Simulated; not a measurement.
# Infrared and Raman spectrum of ZnS from first principles

Wurtzite-2H (ZnS), hexagonal, space group P6₃mc (No. 186), with a = 3.738 Å and c = 6.143 Å. The modes were computed with LDA by linear response (a plane-wave cutoff of 420 eV and 9 × 9 × 6 k-points), at the computed lattice constants. Each line is drawn with a width of 10 cm⁻¹, chosen for the plot; the lines are those of transverse modes, and the longitudinal ones of polar modes lie higher.

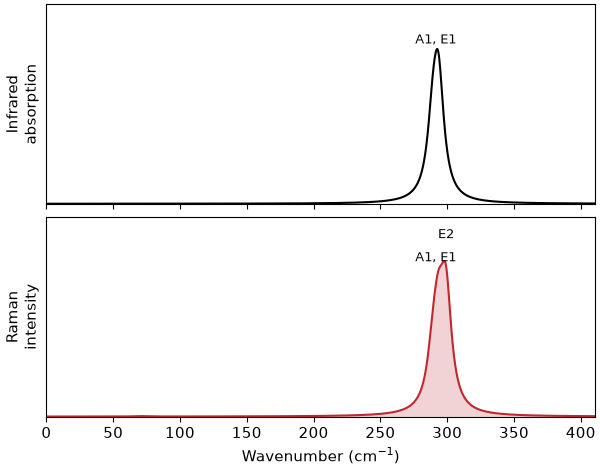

## Read from the plot

1. At which wavenumber is the strongest infrared line?
2. How many lines does the infrared spectrum show, counting those above 3 % of the strongest?
3. Is there a mode that shows in both spectra, and what does that say about the crystal?

## Answers

1. 293.5 cm⁻¹.
2. Two, although there are 9 optical modes at the zone centre.
3. Yes, at 289 and 293 cm⁻¹, so the crystal has no centre of inversion.

Measured cost: 3.2 min on 8 threads of Arm Neoverse V1, shared host (DFPT phonons and Raman tensors, LDA, ZnS, 4 atoms, k-mesh 9×9×6, cutoff 420 eV).
